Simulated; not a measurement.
## C2H12BNSi: molecular dynamics (part 1 of 2)

C2H12BNSi, SMILES C[BH-](C)[NH2+][SiH3], computed with RKS r2SCAN-d3bjatm/def2-SVP.

The geometry comes from this level: PBE0-D4/def2-TZVP.

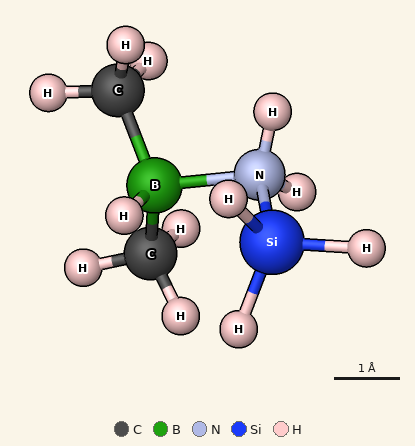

*The input geometry (ball-and-stick view, seen at a tilt).*

Input file:
```yaml
crystal:
  periodic: [false, false, false]
  atoms:
    - {symbol: C, position_ang: [-0.008985, 0.823404, -1.589968]}
    - {symbol: B, position_ang: [0.526271, 0.166700, -0.224716]}
    - {symbol: C, position_ang: [1.753887, -0.858493, -0.365028]}
    - {symbol: N, position_ang: [-0.767644, -0.689274, 0.421968]}
    - {symbol: Si, position_ang: [-1.413271, 0.406790, 1.684032]}
    - {symbol: H, position_ang: [-0.896735, 1.456058, -1.462932]}
    - {symbol: H, position_ang: [0.760237, 1.464625, -2.030810]}
    - {symbol: H, position_ang: [-0.252111, 0.067323, -2.349717]}
    - {symbol: H, position_ang: [0.727306, 1.015823, 0.648992]}
    - {symbol: H, position_ang: [2.646052, -0.341298, -0.731473]}
    - {symbol: H, position_ang: [1.547371, -1.664672, -1.082213]}
    - {symbol: H, position_ang: [2.042988, -1.329210, 0.583588]}
    - {symbol: H, position_ang: [-0.432195, -1.566230, 0.810170]}
    - {symbol: H, position_ang: [-1.432467, -0.921135, -0.310187]}
    - {symbol: H, position_ang: [-1.671840, 1.724755, 1.076605]}
    - {symbol: H, position_ang: [-2.701315, -0.173118, 2.163057]}
    - {symbol: H, position_ang: [-0.446546, 0.417552, 2.798733]}
basis:
  gaussian: {orbitals: def2-SVP}
hamiltonian: {xc: {name: r2SCAN}, dispersion: d3bjatm}
md: {timestep: 0.5 fs, n_steps: 30, ensemble: nvt_nose_hoover, temperature: 500, initial_velocities: maxwell_boltzmann, seed: 118}
```

Hardware: 4 threads of Arm Neoverse V2, 23 GiB of memory available, shared host.

Command:
```bash
dft run in.yaml --threads 4 --pin off --events-out ev --progress --plain --max-ram 11315MiB
```

Output:
```
Functional definition: r2SCAN
  name "r2SCAN"
  cite "Furness, Kaplan, Ning, Perdew & Sun, J. Phys. Chem. Lett. 11, 8208 (2020) doi:10.1021/acs.jpclett.0c02405"
  cite "Furness, Kaplan, Ning, Perdew & Sun, J. Phys. Chem. Lett. 11, 9248 (2020) doi:10.1021/acs.jpclett.0c03077"
  parent r2scan
  parameter k0 = 0.174
  parameter k1 = 0.065
  parameter a1 = 4.9479
  exchange = r2scan_x(k0 = k0, k1 = k1, a1 = a1)
  correlation = r2scan_c
1534 factors; their error is unknown
mean field evaluation 1: about -12291.4043 eV, gradient 7.6e1 eV
mean field evaluation 2: about -12272.6866 eV, gradient 1.1e2 eV
mean field evaluation 4: about -12305.3105 eV, gradient 6.1e0 eV
mean field evaluation 8: about -12305.4035 eV, gradient 4.1e-1 eV
mean field evaluation 16: about -12305.3289 eV, gradient 2.3e-4 eV
mean field -12305.32889622 eV, -452.2124960846 hartree, gradient 1.3e-5 eV, S^2 0.000000; 0 other end points of the search recorded, 0 dependent functions left out
the calculation of the forces begins
reference -12305.32890803 eV, -452.2124965187 hartree; 25, 25 occupied and 109, 109 virtual orbitals, 1534 factors
md step     0: t =     0.00 fs  T =   500.0 K  F+E_penalty+E_count = -12305.44242648 eV  E_kin = 0.969450 eV  conserved = -12304.47297649 eV  (28 SCF iters)
these checks for a lower state are left out or cut short: starts, cluster_reference, orbital_swaps, neighbouring_geometries, increment
1534 factors; their error is unknown
mean field -12305.27144930 eV, -452.2103849493 hartree, gradient 2.3e-5 eV, S^2 0.000000; 0 other end points of the search recorded, 0 dependent functions left out
the calculation of the forces begins
reference -12305.27146109 eV, -452.2103853824 hartree; 25, 25 occupied and 109, 109 virtual orbitals, 1534 factors
md step     1: t =     0.50 fs  T =   471.0 K  F+E_penalty+E_count = -12305.38518187 eV  E_kin = 0.913205 eV  conserved = -12304.47197745 eV  (30 SCF iters)
[... from here on the SCF iterations and repeated set-up lines of each step are left out, up to the last step ...]
md step     2: t =     1.00 fs  T =   408.1 K  F+E_penalty+E_count = -12305.26070471 eV  E_kin = 0.791315 eV  conserved = -12304.46939267 eV  (30 SCF iters)
md step     3: t =     1.50 fs  T =   331.9 K  F+E_penalty+E_count = -12305.10980507 eV  E_kin = 0.643603 eV  conserved = -12304.46621434 eV  (29 SCF iters)
md step     4: t =     2.00 fs  T =   267.0 K  F+E_penalty+E_count = -12304.98161615 eV  E_kin = 0.517682 eV  conserved = -12304.46396318 eV  (29 SCF iters)
md step     5: t =     2.50 fs  T =   230.6 K  F+E_penalty+E_count = -12304.91070667 eV  E_kin = 0.447040 eV  conserved = -12304.46372160 eV  (30 SCF iters)
md step     6: t =     3.00 fs  T =   224.8 K  F+E_penalty+E_count = -12304.90106688 eV  E_kin = 0.435850 eV  conserved = -12304.46530618 eV  (30 SCF iters)
md step     7: t =     3.50 fs  T =   237.9 K  F+E_penalty+E_count = -12304.92861831 eV  E_kin = 0.461266 eV  conserved = -12304.46748955 eV  (30 SCF iters)
md step     8: t =     4.00 fs  T =   252.9 K  F+E_penalty+E_count = -12304.95915489 eV  E_kin = 0.490330 eV  conserved = -12304.46902536 eV  (30 SCF iters)
md step     9: t =     4.50 fs  T =   256.9 K  F+E_penalty+E_count = -12304.96722283 eV  E_kin = 0.498100 eV  conserved = -12304.46940168 eV  (30 SCF iters)
md step    10: t =     5.00 fs  T =   245.6 K  F+E_penalty+E_count = -12304.94469234 eV  E_kin = 0.476233 eV  conserved = -12304.46882669 eV  (30 SCF iters)
md step    11: t =     5.50 fs  T =   222.4 K  F+E_penalty+E_count = -12304.89851847 eV  E_kin = 0.431182 eV  conserved = -12304.46779762 eV  (30 SCF iters)
md step    12: t =     6.00 fs  T =   194.7 K  F+E_penalty+E_count = -12304.84359760 eV  E_kin = 0.377408 eV  conserved = -12304.46674601 eV  (30 SCF iters)
md step    13: t =     6.50 fs  T =   170.6 K  F+E_penalty+E_count = -12304.79607915 eV  E_kin = 0.330812 eV  conserved = -12304.46591741 eV  (31 SCF iters)
md step    14: t =     7.00 fs  T =   157.1 K  F+E_penalty+E_count = -12304.76923391 eV  E_kin = 0.304565 eV  conserved = -12304.46541467 eV  (31 SCF iters)
md step    15: t =     7.50 fs  T =   158.3 K  F+E_penalty+E_count = -12304.77142622 eV  E_kin = 0.306966 eV  conserved = -12304.46530761 eV  (31 SCF iters)
md step    16: t =     8.00 fs  T =   175.4 K  F+E_penalty+E_count = -12304.80476276 eV  E_kin = 0.340042 eV  conserved = -12304.46568740 eV  (31 SCF iters)
md step    17: t =     8.50 fs  T =   205.4 K  F+E_penalty+E_count = -12304.86370042 eV  E_kin = 0.398214 eV  conserved = -12304.46660085 eV  (30 SCF iters)
md step    18: t =     9.00 fs  T =   241.4 K  F+E_penalty+E_count = -12304.93459972 eV  E_kin = 0.468001 eV  conserved = -12304.46789881 eV  (29 SCF iters)
md step    19: t =     9.50 fs  T =   273.7 K  F+E_penalty+E_count = -12304.99832770 eV  E_kin = 0.530696 eV  conserved = -12304.46915983 eV  (29 SCF iters)
md step    20: t =    10.00 fs  T =   293.3 K  F+E_penalty+E_count = -12305.03676496 eV  E_kin = 0.568699 eV  conserved = -12304.46985721 eV  (30 SCF iters)
md step    21: t =    10.50 fs  T =   295.5 K  F+E_penalty+E_count = -12305.04063843 eV  E_kin = 0.573020 eV  conserved = -12304.46969521 eV  (29 SCF iters)
md step    22: t =    11.00 fs  T =   282.3 K  F+E_penalty+E_count = -12305.01380655 eV  E_kin = 0.547359 eV  conserved = -12304.46881557 eV  (30 SCF iters)
md step    23: t =    11.50 fs  T =   261.0 K  F+E_penalty+E_count = -12304.97108770 eV  E_kin = 0.506088 eV  conserved = -12304.46765350 eV  (29 SCF iters)
md step    24: t =    12.00 fs  T =   241.4 K  F+E_penalty+E_count = -12304.93166613 eV  E_kin = 0.467985 eV  conserved = -12304.46661118 eV  (29 SCF iters)
md step    25: t =    12.50 fs  T =   232.0 K  F+E_penalty+E_count = -12304.91259496 eV  E_kin = 0.449828 eV  conserved = -12304.46596909 eV  (29 SCF iters)
md step    26: t =    13.00 fs  T =   238.0 K  F+E_penalty+E_count = -12304.92393100 eV  E_kin = 0.461409 eV  conserved = -12304.46600667 eV  (30 SCF iters)
md step    27: t =    13.50 fs  T =   258.6 K  F+E_penalty+E_count = -12304.96441047 eV  E_kin = 0.501329 eV  conserved = -12304.46687702 eV  (30 SCF iters)
md step    28: t =    14.00 fs  T =   286.5 K  F+E_penalty+E_count = -12305.01961850 eV  E_kin = 0.555495 eV  conserved = -12304.46827353 eV  (30 SCF iters)
md step    29: t =    14.50 fs  T =   310.5 K  F+E_penalty+E_count = -12305.06690008 eV  E_kin = 0.601965 eV  conserved = -12304.46948681 eV  (29 SCF iters)
these checks for a lower state are left out or cut short: starts, cluster_reference, orbital_swaps, neighbouring_geometries, increment
1534 factors; their error is unknown
mean field -12304.97144666 eV, -452.1993600554 hartree, gradient 2.4e-5 eV, S^2 0.000000; 0 other end points of the search recorded, 0 dependent functions left out
the calculation of the forces begins
reference -12304.97145843 eV, -452.1993604881 hartree; 25, 25 occupied and 109, 109 virtual orbitals, 1534 factors
1534 factors; their error is unknown
mean field evaluation 256: about -12305.0335 eV, gradient 2.2e0 eV
mean field -12304.97144666 eV, -452.1993600554 hartree, gradient 2.5e-5 eV, S^2 0.000000; 1 other end points of the search recorded, 0 dependent functions left out
the calculation of the forces begins
reference -12304.97145843 eV, -452.1993604881 hartree; 25, 25 occupied and 109, 109 virtual orbitals, 1534 factors
md step    30: t =    15.00 fs  T =   320.3 K  F+E_penalty+E_count = -12305.08597338 eV  E_kin = 0.621040 eV  conserved = -12304.46992015 eV  (29 SCF iters)
```

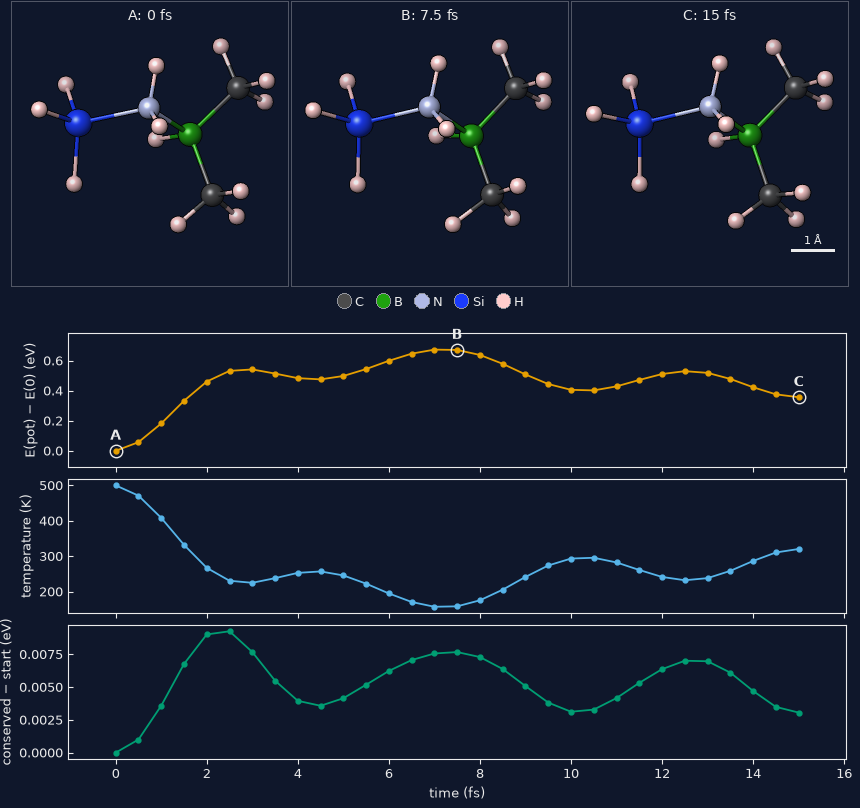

*Frames of the molecular dynamics (ball-and-stick, seen at an oblique angle) above the curves, on which the letters mark them.*

The trajectory kept here has 31 frames over 15 fs. The temperature starts at 500 K, ranges from 157 to 500 K and averages 255 K over the second half. The potential energy ends 0.356 eV above its first value. The conserved quantity stays within 0.0093 eV. After an unweighted best fit of the last frame on the first, the root-mean-square displacement is 0.11 Å, and H12 has moved furthest (0.18 Å).

```
Total energy: -12305.08598515 eV, -452.2035692676 hartree
Atom 0 at    -0.037652     0.847447    -1.554184 Å, force     0.592171    -1.547571    -1.963840 eV/Å
Atom 1 at     0.548273     0.205575    -0.216469 Å, force    -0.413233    -0.182352     0.040879 eV/Å
Atom 2 at     1.701387    -0.859172    -0.329582 Å, force     0.009496    -0.760510     0.283219 eV/Å
Atom 3 at    -0.747496    -0.729597     0.418656 Å, force    -0.705520    -1.100069    -1.017316 eV/Å
Atom 4 at    -1.397328     0.407056     1.655205 Å, force     0.141003     0.109583     0.128325 eV/Å
Atom 5 at    -0.979393     1.347998    -1.408084 Å, force    -0.676949     0.866640     0.014935 eV/Å
Atom 6 at     0.697287     1.494893    -2.075382 Å, force    -0.279736     0.281421     0.398521 eV/Å
Atom 7 at    -0.252377     0.073112    -2.403673 Å, force     0.220664     0.691169     1.327955 eV/Å
Atom 8 at     0.795836     1.066157     0.662720 Å, force    -0.222836    -0.286321    -0.159444 eV/Å
Atom 9 at     2.561161    -0.388696    -0.772020 Å, force     1.157700     0.431256     0.143714 eV/Å
Atom 10 at     1.532487    -1.697113    -1.031194 Å, force    -0.434101    -0.115014     0.103008 eV/Å
Atom 11 at     1.905556    -1.283785     0.686274 Å, force     0.440005     0.145609    -0.551914 eV/Å
Atom 12 at    -0.363092    -1.632393     0.783098 Å, force    -0.314058     0.932465    -0.093155 eV/Å
Atom 13 at    -1.345485    -1.023294    -0.410484 Å, force     0.675452     0.618096     1.232105 eV/Å
Atom 14 at    -1.546041     1.725775     1.006488 Å, force    -0.071650     0.053119     0.033349 eV/Å
Atom 15 at    -2.700230     0.014432     2.248688 Å, force    -0.274849    -0.263886    -0.132579 eV/Å
Atom 16 at    -0.407929     0.310998     2.739372 Å, force     0.156440     0.126367     0.212236 eV/Å
Dipole moment:    -0.568537    -0.442724     0.221674 e Å
```

Trajectory as extended XYZ (Å, eV, eV/Å), 13 of the 31 frames kept, from step=0 to step=30:
```
17
Properties=species:S:1:pos:R:3:forces:R:3 step=0 time_fs=0.0 energy=-12305.44243 temperature=500.0
C    -0.0090    0.8234   -1.5900    0.0130  -0.0839   0.1702
B     0.5263    0.1667   -0.2247    0.0926  -0.0105  -0.0981
C     1.7539   -0.8585   -0.3650   -0.1572   0.0788   0.0271
N    -0.7676   -0.6893    0.4220    0.0994   0.1047  -0.0556
Si   -1.4133    0.4068    1.6840   -0.0783   0.1988   0.2116
H    -0.8967    1.4561   -1.4629   -0.2312   0.1740   0.0219
H     0.7602    1.4646   -2.0308    0.2163   0.1791  -0.1167
H    -0.2521    0.0673   -2.3497   -0.0614  -0.2016  -0.2041
H     0.7273    1.0158    0.6490    0.0423   0.1432   0.1347
H     2.6461   -0.3413   -0.7315    0.2412   0.1479  -0.1014
H     1.5474   -1.6647   -1.0822   -0.0506  -0.2148  -0.1941
H     2.0430   -1.3292    0.5836    0.0836  -0.1238   0.2515
H    -0.4322   -1.5662    0.8102    0.0923  -0.3095   0.1054
H    -1.4325   -0.9211   -0.3102   -0.2118  -0.1316  -0.2540
H    -1.6718    1.7248    1.0766   -0.0385   0.1088  -0.0433
H    -2.7013   -0.1731    2.1631   -0.1173  -0.0541   0.0433
H    -0.4465    0.4176    2.7987    0.0654  -0.0055   0.1014
17
Properties=species:S:1:pos:R:3:forces:R:3 step=2 time_fs=1.0 energy=-12305.26071 temperature=408.1
C    -0.0112    0.8267   -1.5870    0.8154  -1.6618  -0.4798
B     0.5260    0.1666   -0.2358    0.2841   0.4875   0.9242
C     1.7481   -0.8549   -0.3636   -1.2048  -0.8722   0.7492
N    -0.7671   -0.6940    0.4234    0.6524   1.2155   0.5111
Si   -1.4118    0.4060    1.6813   -0.2156   0.3526  -0.0715
H    -0.8612    1.4393   -1.4524   -1.5620   0.9588   0.1842
H     0.7479    1.4842   -2.0059    0.4076   0.1312  -0.3488
H    -0.2606    0.0217   -2.3454    0.2052   0.6938   0.3648
H     0.7498    1.0310    0.6887   -0.1563  -0.3565  -0.5122
H     2.6129   -0.3553   -0.6955    1.5390   0.9021  -0.7983
H     1.5284   -1.6663   -1.0730    0.0587  -0.1770  -0.1904
H     2.0584   -1.3235    0.5887   -0.1608  -0.0506   0.0779
H    -0.4266   -1.5501    0.8059    0.3612  -1.0532   0.3888
H    -1.3924   -0.9033   -0.3124   -1.1123  -0.4959  -1.1849
H    -1.6599    1.7285    1.0683   -0.0463   0.0244  -0.0064
H    -2.6941   -0.1534    2.1856   -0.2153  -0.1107  -0.0038
H    -0.4607    0.4042    2.7830    0.3499   0.0122   0.3961
17
Properties=species:S:1:pos:R:3:forces:R:3 step=5 time_fs=2.5 energy=-12304.91071 temperature=230.6
C    -0.0132    0.8289   -1.5834    1.4121  -2.6723  -1.0114
B     0.5261    0.1673   -0.2506    0.4814   0.8857   2.0661
C     1.7374   -0.8510   -0.3602   -1.6943  -1.6982   1.2157
N    -0.7653   -0.6994    0.4262    0.7438   1.6022   0.5785
Si   -1.4098    0.4051    1.6772   -0.4155   0.5384  -0.3326
H    -0.8384    1.4327   -1.4330   -2.4992   1.4261   0.3020
H     0.7367    1.5156   -1.9751    0.4337  -0.0870  -0.5273
H    -0.2693   -0.0327   -2.3317    0.4180   1.5425   0.7221
H     0.7804    1.0465    0.7378   -0.3680  -0.7468  -1.1220
H     2.5929   -0.3589   -0.6570    2.3574   1.3551  -1.3104
H     1.5014   -1.6717   -1.0624    0.2473  -0.0355  -0.1186
H     2.0781   -1.3156    0.5973   -0.4860   0.0420  -0.1495
H    -0.4116   -1.5454    0.8067    0.4018  -1.2647   0.4079
H    -1.3530   -0.8859   -0.3377   -1.3567  -0.6660  -1.3845
H    -1.6429    1.7343    1.0558   -0.0534  -0.1001   0.0543
H    -2.6874   -0.1259    2.2191   -0.2808  -0.1534  -0.0940
H    -0.4750    0.3844    2.7671    0.6583   0.0319   0.7036
```

The run behind this (17 atoms in its input) took 83 s of wall time on 4 threads of Arm Neoverse V2. The machine was shared with other jobs. The program was a development build.
